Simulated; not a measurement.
# NbB2: a relaxation

Aim: relax the cell and atoms of NbB2.

Computed with an electronic-structure code (DFT LDA, scalar-relativistic, plane waves, PAW, unless a step's input says otherwise).

**Measured values to compare with.**

“Evidence of unconventional superconductivity in the Ni-doped NbB2 system”, 2018, arxiv:1810.09976 reports, for a powder of NbB2: lattice constant a 3.1125 ± 0.0005 Å; lattice constant c 3.2653 ± 0.0004 Å.

How close the calculation comes is told below.

## 1. The starting structure

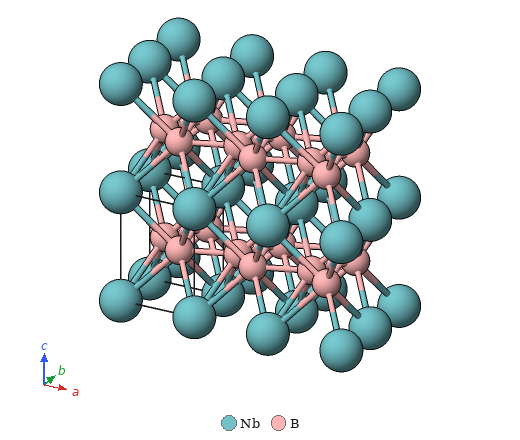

The starting structure, seen slightly off an axis (niobium teal, boron pink). 3×2×2 cells are drawn. Atoms on the faces are drawn again on the opposite ones.

Coordinates:

```cif
data_structure
_symmetry_space_group_name_H-M 'P6/mmm'
_symmetry_Int_Tables_number 191
_cell_length_a 3.1100
_cell_length_b 3.1100
_cell_length_c 3.2700
_cell_angle_alpha 90.000
_cell_angle_beta 90.000
_cell_angle_gamma 120.000
_cell_volume 27.39
loop_
_atom_site_label
_atom_site_type_symbol
_atom_site_symmetry_multiplicity
_atom_site_Wyckoff_symbol
_atom_site_fract_x
_atom_site_fract_y
_atom_site_fract_z
_atom_site_occupancy
Nb1 Nb 1 a 0.00000 0.00000 0.00000 1
B1 B 2 d 0.33333 0.66667 0.50000 1
```

The structure comes from the Crystallography Open Database.

## 2. A first look at the start

input.yaml reads:

```yaml
crystal:
  lattice:
    - [3.1100004305, 0.0, 0.0]
    - [-1.5550002153, 2.6933393786, 0.0]
    - [0.0, 0.0, 3.27]
  atoms:
    - { symbol: Nb, position: [0.0, 0.0, 0.0] }
    - { symbol: B, position: [0.3333333333, 0.6666666667, 0.5] }
    - { symbol: B, position: [0.6666666667, 0.3333333333, 0.5] }
basis:
  ecutwfc: 420
kpoints:
  mp_grid: { grid: [6, 6, 6] }
hamiltonian:
  xc: lda
scf:
  occupations: { method: gaussian, width: 0.1 }
output:
  forces: true
  stress: true
  eigenvalues: true
```

The program printed, shortened:

```text
[...]
SCF converged after 6 iterations
Free energy (F): -4744.468571 eV
[...]
E sigma→0 (E₀):  -4744.466639 eV
Entropy (-TS):   -0.003864 eV (-1.288 meV/atom)
Fermi energy:    18.397887 eV
[...]
--- Forces (eV/Å), atoms counted from 1 ---
  atom   1  Nb     0.00000000    -0.00000000     0.00000000
  atom   2  B     -0.00000000     0.00000000     0.00000000
  atom   3  B      0.00000000     0.00000000     0.00000000
[...]
--- Stress (GPa, compression-positive) ---
       -7.719936      -0.000000       0.000000
        0.000000      -7.719936      -0.000000
        0.000000      -0.000000      -3.778370
  P = ⅓ Tr σ = -6.4061 GPa (-64.061 kbar)
--- Band table (eV; the first three rows and the last of 28) ---
  k-point 0: bands = ["-37.1252", "-13.3513", "-12.9466", "-12.9466", "4.2279", "13.9413", "13.9413", "14.1421", "15.4232", "19.7039", "19.7039", "21.6745", "21.6745", "22.5994"]
[...]
```

Run time: 1.8 s. Hardware: 1 thread of an x86-64 CPU, shared host; peak memory 0.34 GiB.

From the probe: pressure -6.4 GPa, largest force 0.00 eV/Å, gap on this mesh none (metal). By this gap the next run takes a mesh of 15×15×14.

## 3. Relaxing cell and atoms

input.yaml: that of step 2 with these lines changed.

```diff
@@ -12,3 +12,3 @@
 kpoints:
-  mp_grid: { grid: [6, 6, 6] }
+  mp_grid: { grid: [15, 15, 14] }
 hamiltonian:
@@ -21 +21,6 @@
   eigenvalues: true
+relax:
+  adjacent_minimum: "off"
+  f_tol: 0.005
+  max_steps: 80
+  cell: { stress_tol: 0.05 }
```

The program printed:

```text
Warning: RAYON_NUM_THREADS=1 ignored (pool sized by the plan → 1); use --threads N
Engine: dft, x86_64-unknown-linux-gnu
Pseudopotentials: kind: paw
Pseudopotential: Nb, paw, valence charge 13, recommended cutoff 420 eV (normal), Nb.paw
Pseudopotential: B, paw, valence charge 3, recommended cutoff 420 eV (normal), B.paw
Functional definition: SPW92
  exchange = slater_x
  correlation = pw_c
Crystal: 3 atoms, lattice volume = 27.390 Å³
Basis set: ecut = 420 eV, 551 PW (Γ)
Bands: 14, of which v1, the nominal top of the filled ones, is band 10 counted from 1 (9 counted from 0)
Symmetry: 24 space group operations
Space group: P6/mmm (ITA 191), of the structure as read, at distance tolerance 3.0e-5 Å
k-points: 216 of 3150
Non-local potential: Nb, projectors of the file, l = 0: 3, l = 1: 2, l = 2: 2, l = 3: 1
Non-local potential: B, projectors of the file, l = 0: 2, l = 1: 2, l = 2: 1
PAW form: soft (Blöchl's): semilocal exchange-correlation on the pseudo side does not see the compensation charge
PAW frozen core: Nb, regenerated for the run's functional, and the local potential with it (the file was generated under x = pbe(κ = 0.804, μ = 0.2195149727645171), c = pbe(β = 0.06672455060314922))
PAW frozen core: B, regenerated for the run's functional, and the local potential with it (the file was generated under x = pbe(κ = 0.804, μ = 0.2195149727645171), c = pbe(β = 0.06672455060314922))
PAW one-centre angular grid: Nb, 590 points (default); XC on 64 Gauss nodes
PAW one-centre angular grid: B, 110 points (default); XC on 64 Gauss nodes
Initial density: superposition of atomic densities (neutral atoms: chi_scale 0, normalization atom), corrected by the library's trained network
Initial wavefunctions: pseudopotential atomic-orbital guess
Functional: x = slater, c = lda
SCF iter   1: F=—  HF=-4744.484194 eV  |F-HF|=—  |Δ(HF+E_count)|=         —  Δρ=5.86e-3  dr2=5.36e-3  ethr=1.77e-3  ⟨swp⟩=5.2  Hψ=16171  notcnv=0
preconditioner: auto → none  [metal: Δε(μ)=0.028 eV  Ē_g=9.375 eV  σ=0.100 eV  W_gap=0.15  n_scr=8 (ndim 8)  ℏωp=23.5 eV  f_vac=0.000  D(μ)=1.07/eV (n_scr^D=8)  sad-step TF]
SCF iter   2: F=—  HF=-4744.483226 eV  |F-HF|=—  |Δ(HF+E_count)|=   9.68e-4  Δρ=3.55e-3  dr2=2.63e-3  ethr=2.82e-5  ⟨swp⟩=1.1  Hψ=4859  notcnv=0
SCF iter   3: F=—  HF=-4744.482622 eV  |F-HF|=—  |Δ(HF+E_count)|=   6.04e-4  Δρ=4.99e-4  dr2=2.55e-5  ethr=1.38e-5  ⟨swp⟩=2.9  Hψ=5020  notcnv=0
SCF iter   4: F=—  HF=-4744.482614 eV  |F-HF|=—  |Δ(HF+E_count)|=   8.03e-6  Δρ=1.14e-4  dr2=3.81e-6  ethr=1.34e-7  ⟨swp⟩=2.3  Hψ=4978  notcnv=0
iter 5 did not close the SCF: its close was put off for the readings that it lacked (scf_convergence_deferred on its scf_iter line)
SCF iter   5: F=-4744.482612 eV  HF=-4744.482612 eV  |F-HF|=1.55e-8  |Δ(HF+E_count)|=   1.24e-6  Δρ=1.28e-5  dr2=2.46e-8  ethr=2.01e-8  ⟨swp⟩=2.1  Hψ=4736  notcnv=0
SCF iter   6: F=-4744.482612 eV  HF=-4744.482612 eV  |F-HF|=1.86e-9  |Δ(HF+E_count)|=   6.06e-9  Δρ=3.53e-6  dr2=2.77e-9  ethr=1.29e-10  ⟨swp⟩=3.3  Hψ=12120  notcnv=0
SCF 1 converged in 6 iterations: F = -4744.482612 eV  dr2 = 2.77e-9
relax step   1: F+E_penalty+E_count = -4744.48261249 eV  Δ(F+E_penalty+E_count) = +0.000e0 eV  max|allowed force component| = 1.665e-16 eV/Å  Δτ_max = 0.0000 Å  P = -6.642 GPa  Ω = 27.390 Å³  (6 SCF iters, dr2 threshold 1.00e-7 eV, accepted)
Crystal: 3 atoms, lattice volume = 26.783 Å³
Initial density: handed on by an earlier stage of this run
Initial wavefunctions: those handed on with the density
iter 1 solved again at ethr=7.56e-5 eV; its pass at ethr=3.10e-3 eV (dr2=1.44e-2 eV) is discarded
SCF iter   1: F=—  HF=-4744.503178 eV  |F-HF|=—  |Δ(HF+E_count)|=         —  Δρ=5.51e-3  dr2=1.40e-2  ethr=7.56e-5  ⟨swp⟩=1.0  Hψ=18109  notcnv=0
preconditioner: auto → none  [metal: Δε(μ)=0.022 eV  Ē_g=9.598 eV  σ=0.100 eV  W_gap=0.12  n_scr=8 (ndim 8)  ℏωp=23.8 eV  f_vac=0.000  D(μ)=1.01/eV (n_scr^D=8)]
SCF iter   2: F=—  HF=-4744.499849 eV  |F-HF|=—  |Δ(HF+E_count)|=   3.33e-3  Δρ=2.14e-3  dr2=2.04e-3  ethr=7.39e-5  ⟨swp⟩=1.3  Hψ=3279  notcnv=0
SCF iter   3: F=—  HF=-4744.499241 eV  |F-HF|=—  |Δ(HF+E_count)|=   6.08e-4  Δρ=1.99e-4  dr2=8.55e-6  ethr=1.07e-5  ⟨swp⟩=2.1  Hψ=3901  notcnv=0
SCF iter   4: F=—  HF=-4744.499239 eV  |F-HF|=—  |Δ(HF+E_count)|=   1.61e-6  Δρ=3.28e-5  dr2=2.45e-7  ethr=4.50e-8  ⟨swp⟩=2.3  Hψ=4157  notcnv=0
iter 5 did not close the SCF: its close was put off for the readings that it lacked (scf_convergence_deferred on its scf_iter line)
SCF iter   5: F=-4744.499239 eV  HF=-4744.499239 eV  |F-HF|=4.47e-9  |Δ(HF+E_count)|=   4.04e-8  Δρ=6.88e-6  dr2=7.86e-9  ethr=1.29e-9  ⟨swp⟩=2.6  Hψ=4911  notcnv=0
SCF iter   6: F=-4744.499239 eV  HF=-4744.499239 eV  |F-HF|=3.18e-11  |Δ(HF+E_count)|=  7.08e-10  Δρ=1.02e-6  dr2=9.25e-11  ethr=4.13e-11  ⟨swp⟩=1.7  Hψ=8618  notcnv=0
SCF 2 converged in 6 iterations: F = -4744.499239 eV  dr2 = 9.25e-11
relax step   2: F+E_penalty+E_count = -4744.49923909 eV  Δ(F+E_penalty+E_count) = -1.663e-2 eV  max|allowed force component| = 2.899e-16 eV/Å  Δτ_max = 0.0000 Å  P = +0.301 GPa  Ω = 26.783 Å³  energy of the carried Pulay correction = +8.577e-4 eV  (6 SCF iters, dr2 threshold 3.00e-7 eV, accepted)
Crystal: 3 atoms, lattice volume = 26.815 Å³
iter 1 solved again at ethr=4.87e-7 eV; its pass at ethr=3.10e-3 eV (dr2=9.26e-5 eV) is discarded
SCF iter   1: F=—  HF=-4744.500019 eV  |F-HF|=—  |Δ(HF+E_count)|=         —  Δρ=7.71e-4  dr2=1.35e-4  ethr=4.87e-7  ⟨swp⟩=2.6  Hψ=19258  notcnv=0
preconditioner: auto → none  [metal: Δε(μ)=0.017 eV  Ē_g=9.551 eV  σ=0.100 eV  W_gap=0.09  n_scr=8 (ndim 8)  ℏωp=23.8 eV  f_vac=0.000  D(μ)=0.90/eV (n_scr^D=8)]
SCF iter   2: F=—  HF=-4744.499971 eV  |F-HF|=—  |Δ(HF+E_count)|=   4.84e-5  Δρ=2.82e-4  dr2=1.05e-5  ethr=4.87e-7  ⟨swp⟩=2.6  Hψ=4878  notcnv=0
SCF iter   3: F=—  HF=-4744.499968 eV  |F-HF|=—  |Δ(HF+E_count)|=   2.42e-6  Δρ=7.18e-5  dr2=5.08e-7  ethr=5.50e-8  ⟨swp⟩=1.9  Hψ=4038  notcnv=0
iter 4 did not close the SCF: its close was put off for the readings that it lacked (scf_convergence_deferred on its scf_iter line)
SCF iter   4: F=-4744.499968 eV  HF=-4744.499968 eV  |F-HF|=3.64e-10  |Δ(HF+E_count)|=   6.91e-8  Δρ=4.99e-6  dr2=2.45e-9  ethr=2.67e-9  ⟨swp⟩=1.1  Hψ=3167  notcnv=0
iter 5 did not close the SCF: its close was put off for the readings that it lacked (scf_convergence_deferred on its scf_iter line)
SCF iter   5: F=-4744.499968 eV  HF=-4744.499968 eV  |F-HF|=3.64e-11  |Δ(HF+E_count)|=  3.37e-10  Δρ=7.47e-7  dr2=8.36e-11  ethr=1.29e-11  ⟨swp⟩=2.3  Hψ=4589  notcnv=0
SCF iter   6: F=-4744.499968 eV  HF=-4744.499968 eV  |F-HF|=1.82e-12  |Δ(HF+E_count)|=  3.64e-12  Δρ=1.82e-7  dr2=2.45e-12  ethr=1.00e-12  ⟨swp⟩=1.1  Hψ=8855  notcnv=0
SCF 3 converged in 6 iterations: F = -4744.499968 eV  dr2 = 2.45e-12
relax step   3: F+E_penalty+E_count = -4744.49996836 eV  Δ(F+E_penalty+E_count) = -7.293e-4 eV  max|allowed force component| = 1.604e-16 eV/Å  Δτ_max = 0.0000 Å  P = +0.027 GPa  Ω = 26.815 Å³  energy of the carried Pulay correction = +8.199e-4 eV  (6 SCF iters, dr2 threshold 3.00e-7 eV, accepted)
Crystal: 3 atoms, lattice volume = 26.817 Å³
iter 1 solved again at ethr=2.91e-9 eV; its pass at ethr=3.10e-3 eV (dr2=5.53e-7 eV) is discarded
SCF iter   1: F=—  HF=-4744.499966 eV  |F-HF|=—  |Δ(HF+E_count)|=         —  Δρ=4.25e-5  dr2=6.05e-7  ethr=2.91e-9  ⟨swp⟩=2.1  Hψ=18498  notcnv=0
preconditioner: auto → none  [metal: Δε(μ)=0.017 eV  Ē_g=9.549 eV  σ=0.100 eV  W_gap=0.10  n_scr=8 (ndim 8)  ℏωp=23.8 eV  f_vac=0.000  D(μ)=0.90/eV (n_scr^D=8)]
SCF iter   2: F=—  HF=-4744.499966 eV  |F-HF|=—  |Δ(HF+E_count)|=   1.63e-7  Δρ=1.62e-5  dr2=8.62e-8  ethr=2.91e-9  ⟨swp⟩=2.3  Hψ=4052  notcnv=0
iter 3 did not close the SCF: its close was put off for the readings that it lacked (scf_convergence_deferred on its scf_iter line)
SCF iter   3: F=-4744.499966 eV  HF=-4744.499966 eV  |F-HF|=3.27e-10  |Δ(HF+E_count)|=   2.50e-8  Δρ=1.69e-6  dr2=6.00e-10  ethr=4.54e-10  ⟨swp⟩=2.1  Hψ=3880  notcnv=0
iter 4 did not close the SCF: its close was put off for the readings that it lacked (scf_convergence_deferred on its scf_iter line)
SCF iter   4: F=-4744.499966 eV  HF=-4744.499966 eV  |F-HF|=0.00e0  |Δ(HF+E_count)|=  1.46e-10  Δρ=4.53e-7  dr2=2.02e-11  ethr=3.16e-12  ⟨swp⟩=2.4  Hψ=4651  notcnv=0
iter 5 did not close the SCF: its close was put off for the readings that it lacked (scf_convergence_deferred on its scf_iter line)
SCF iter   5: F=-4744.499966 eV  HF=-4744.499966 eV  |F-HF|=0.00e0  |Δ(HF+E_count)|=  1.82e-12  Δρ=4.00e-8  dr2=1.44e-13  ethr=1.00e-12  ⟨swp⟩=1.0  Hψ=3024  notcnv=0
SCF iter   6: F=-4744.499966 eV  HF=-4744.499966 eV  |F-HF|=0.00e0  |Δ(HF+E_count)|=    0.00e0  Δρ=4.00e-9  dr2=1.91e-15  ethr=1.00e-12  ⟨swp⟩=1.0  Hψ=6912  notcnv=0
SCF 4 converged in 6 iterations: F = -4744.499966 eV  dr2 = 1.91e-15
relax step   4: F+E_penalty+E_count = -4744.49996624 eV  Δ(F+E_penalty+E_count) = +2.121e-6 eV  max|allowed force component| = 3.084e-16 eV/Å  Δτ_max = 0.0000 Å  P = -0.002 GPa  Ω = 26.817 Å³  energy of the carried Pulay correction = +8.167e-4 eV  (6 SCF iters, dr2 threshold 6.44e-9 eV, accepted)
Initial wavefunctions: pseudopotential atomic-orbital guess (no wavefunctions were taken with the density)
iter 1 solved again at ethr=5.19e-8 eV; its pass at ethr=3.10e-3 eV (dr2=9.87e-6 eV) is discarded
SCF iter   1: F=—  HF=-4744.499231 eV  |F-HF|=—  |Δ(HF+E_count)|=         —  Δρ=6.05e-5  dr2=1.05e-7  ethr=5.19e-8  ⟨swp⟩=3.0  Hψ=24041  notcnv=0
preconditioner: auto → none  [metal: Δε(μ)=0.017 eV  Ē_g=9.550 eV  σ=0.100 eV  W_gap=0.10  n_scr=8 (ndim 8)  ℏωp=23.8 eV  f_vac=0.000  D(μ)=0.90/eV (n_scr^D=8)]
SCF iter   2: F=—  HF=-4744.499232 eV  |F-HF|=—  |Δ(HF+E_count)|=   4.90e-7  Δρ=3.05e-5  dr2=2.49e-8  ethr=5.54e-10  ⟨swp⟩=1.5  Hψ=3427  notcnv=0
SCF iter   3: F=—  HF=-4744.499232 eV  |F-HF|=—  |Δ(HF+E_count)|=   5.75e-8  Δρ=1.05e-6  dr2=4.91e-11  ethr=1.31e-10  ⟨swp⟩=2.0  Hψ=3896  notcnv=0
iter 4 did not close the SCF: its close was put off for the readings that it lacked (scf_convergence_deferred on its scf_iter line)
SCF iter   4: F=-4744.499232 eV  HF=-4744.499232 eV  |F-HF|=9.09e-13  |Δ(HF+E_count)|=  6.00e-11  Δρ=8.72e-8  dr2=1.42e-12  ethr=1.00e-12  ⟨swp⟩=1.4  Hψ=3254  notcnv=0
iter 5 did not close the SCF: its close was put off for the readings that it lacked (scf_convergence_deferred on its scf_iter line)
SCF iter   5: F=-4744.499232 eV  HF=-4744.499232 eV  |F-HF|=9.09e-13  |Δ(HF+E_count)|=    0.00e0  Δρ=2.58e-8  dr2=8.87e-14  ethr=1.00e-12  ⟨swp⟩=1.0  Hψ=3024  notcnv=0
iter 6 did not close the SCF: its close was put off for the readings that it lacked (scf_convergence_deferred on its scf_iter line)
SCF iter   6: F=-4744.499232 eV  HF=-4744.499232 eV  |F-HF|=9.09e-13  |Δ(HF+E_count)|=    0.00e0  Δρ=5.34e-9  dr2=2.37e-15  ethr=1.00e-12  ⟨swp⟩=1.0  Hψ=3024  notcnv=0
iter 7 did not close the SCF: its close was put off for the readings that it lacked (scf_convergence_deferred on its scf_iter line)
SCF iter   7: F=-4744.499232 eV  HF=-4744.499232 eV  |F-HF|=2.73e-12  |Δ(HF+E_count)|=  2.73e-12  Δρ=9.64e-10  dr2=6.59e-17  ethr=1.00e-12  ⟨swp⟩=1.0  Hψ=3024  notcnv=0
SCF iter   8: F=-4744.499232 eV  HF=-4744.499232 eV  |F-HF|=3.64e-12  |Δ(HF+E_count)|=    0.00e0  Δρ=1.71e-10  dr2=7.55e-18  ethr=1.00e-12  ⟨swp⟩=1.9  Hψ=7567  notcnv=0
SCF 5 converged in 8 iterations: F = -4744.499232 eV  dr2 = 7.55e-18
relax step   5: F+E_penalty+E_count = -4744.49923182 eV  Δ(F+E_penalty+E_count) = +7.344e-4 eV  max|allowed force component| = 2.899e-16 eV/Å  Δτ_max = 0.0000 Å  P = -0.036 GPa  Ω = 26.817 Å³  stress off target by 4.60e-2 GPa  SCF on the basis re-selected at this cell (its energy is not comparable with the rows above)  (8 SCF iters)
basis re-selected at this cell: Δ(F+E_penalty+E_count) = +7.344e-4 eV, ΔP = -0.034 GPa vs the last step (what re-selecting the basis moved, of the pressure what is left beyond the Pulay correction that the steps carried, after the strain that the cell walked since its last selection, with what the two solves' SCF thresholds leave and, on support functions, any second-order correction that the steps lacked; it is no measure of the basis error at this ecutwfc). This SCF's stress stands 4.60e-2 GPa from its target on what of the cell is left free (relax.cell.stress_tol is 5.00e-2 GPa) and its largest allowed force component is 2.90e-16 eV/Å (relax.f_tol is 5.00e-3 eV/Å): within both
SCF converged after 8 iterations
Free energy (F): -4744.499232 eV
Harris-Foulkes:  -4744.499232 eV  (|F-HF|=3.64e-12)
Internal energy: -4744.494732 eV  (E = F + TS)
E sigma→0 (E₀):  -4744.496982 eV
Entropy (-TS):   -0.004499 eV (-1.500 meV/atom)
Fermi energy:    18.840760 eV
--- Per-component energies (eV) ---
  E_band       = -11.952193
  E_kinetic    = 501.547220
  E_local      = -695.704734  (includes V_loc(G=0)·N_el)
  E_nonlocal   = 146.545767
  E_hartree    = 223.335252
  E_xc         = -242.380331
  E_vxc        = -293.979599  (∫ρ·V_xc dr)
  E_paw        = -3110.281240  (= ΣΔE_a)
  E_vpaw       = -117.031353  (= ΣTr[D̂ρ^β])
  E_aug_tail   = 0.000001  (compensation charges beyond the density's cutoff)
  E_ewald      = -1568.074031
  E_core_change = 0.517363  (= ΣΔE_core)
  E_smearing   = -0.004499  (= −TS)
  E_closure    = -0.000000  (closes the sum)
  Σ components = -4744.499232   (vs F -4744.499232, Δ=0.00e0)
--- Forces (eV/Å), atoms counted from 1 ---
  atom   1  Nb     0.00000000    -0.00000000     0.00000000
  atom   2  B     -0.00000000     0.00000000    -0.00000000
  atom   3  B      0.00000000    -0.00000000     0.00000000
  max |Σ_I F_I| component: 7.40e-17 eV/Å
--- Stress (GPa, compression-positive) ---
       -0.046034       0.000000       0.000000
       -0.000000      -0.046034      -0.000000
        0.000000      -0.000000      -0.015310
  P = ⅓ Tr σ = -0.0358 GPa (-0.358 kbar)
--- Band table (eV; the first three rows and the last of 216) ---
  k-point 0: bands = ["-36.7358", "-12.9941", "-12.5126", "-12.5126", "4.4946", "14.3827", "14.3827", "14.4163", "15.6736", "20.1442", "20.1442", "22.0389", "22.0389", "23.1819"]
  k-point 1: bands = ["-36.7345", "-13.0151", "-12.5109", "-12.5109", "4.5818", "14.0670", "14.4414", "14.4414", "15.9855", "19.7906", "19.7906", "21.8497", "21.8497", "23.3958"]
  k-point 2: bands = ["-36.7308", "-13.0737", "-12.5062", "-12.5062", "4.8355", "13.3769", "14.6170", "14.6170", "16.5813", "19.0919", "19.0919", "21.3327", "21.3327", "23.3465"]
  k-point 215: bands = ["-36.5959", "-13.1794", "-13.0315", "-13.0315", "8.5812", "8.5812", "12.6089", "14.4611", "14.4611", "21.1476", "23.7060", "23.7060", "24.0817", "24.0817"]
--- Relaxed structure (4 steps of the walk, 4 accepted, 1 SCFs on fresh bases) ---
  F+E_penalty+E_count = -4744.49923182 eV   max|allowed force component| = 2.899e-16 eV/Å   (the final SCF, on the basis selected at the relaxed cell)
  cell:  # Å, volume = 26.8174 Å³
    - [3.071980974822512, 2.8514537924578473e-11, 8.279229705755469e-36]
    - [-1.5359904874359505, 2.660413564124522, -7.724626477436413e-36]
    - [8.705169578886837e-36, -4.352584789443403e-36, 3.281321679048723]
  atoms:
    - { symbol: Nb, position: [-3.873525065411612e-35, 5.95892828507669e-36, -1.608611746708759e-86] }
    - { symbol: B, position: [0.33333333333333337, 0.6666666666666667, 0.5000000000000001] }
    - { symbol: B, position: [0.6666666666666667, 0.3333333333333333, 0.5000000000000001] }
```

It took 19 s on 1 thread of an x86-64 CPU, shared host; peak memory 0.44 GiB.

Step by step:

| step | E - E(step 1) (eV/cell) | largest force component (eV/Å) | pressure (GPa) | volume (Å³) |
| --- | --- | --- | --- | --- |
| 1 | 0.0000 | 0.0000 | -6.64 | 27.39 |
| 2 | -0.0166 | 0.0000 | 0.30 | 26.78 |
| 3 | -0.0174 | 0.0000 | 0.03 | 26.82 |
| 4 | -0.0174 | 0.0000 | 0.00 | 26.82 |
| 5 | -0.0166 | 0.0000 | -0.04 | 26.82 |

Step 1 is the start. Step 5 repeats the geometry before it on a plane-wave basis chosen anew for that cell, so its energy need not be comparable with the rows above.

|  | before | after | change |
| --- | --- | --- | --- |
| a (Å) | 3.110 | 3.072 | -1.2 % |
| b (Å) | 3.110 | 3.072 | -1.2 % |
| c (Å) | 3.270 | 3.281 | +0.3 % |
| volume (Å³/atom) | 9.13 | 8.94 | -2.1 % |
| shortest distance (Å) | 1.796 | 1.774 | -1.2 % |
| space group (0.01 Å) | P6/mmm | P6/mmm | same |

The run keeps the 24 symmetry operations of the start, so it could not have lowered the symmetry.

## 4. What came out

| quantity | value |
| --- | --- |
| relaxed cell | a = 3.072 Å, b = 3.072 Å, c = 3.281 Å, α = 90.00°, β = 90.00°, γ = 120.00° |
| space group (0.01 Å) | P6/mmm (No. 191) |
| volume | 8.94 Å³/atom |
| formation energy (elements from runs with the same settings, not shown) | -0.78 eV/atom |
| gap on the mesh | none (metal) |

The cell shrank by 2.1 % in volume on relaxing. The shape changed too: the edges of the input's cell moved by -1.2, -1.2, +0.3 %. Measured lattice constant a of NbB2: 3.1125 Å (powder; “Evidence of unconventional superconductivity in the Ni-doped NbB2 system”, 2018, arxiv:1810.09976). This calculation gives 3.072 Å (-1.3 %). 3 values of this kind are on record (3.1024 to 3.1125 Å); this one was drawn at random among those near their median, those with a stated uncertainty first. A measured lattice constant c of NbB2 is 3.2653 Å (powder; “Evidence of unconventional superconductivity in the Ni-doped NbB2 system”, 2018, arxiv:1810.09976); the calculated 3.281 Å misses it by +0.5 %. 2 values of this kind are on record (3.2653 to 3.267 Å); this one was drawn at random, those with a stated uncertainty first. 1 more, off the median of the measured values, is set aside. That is the cell relaxed with LDA, without thermal expansion or zero-point motion.
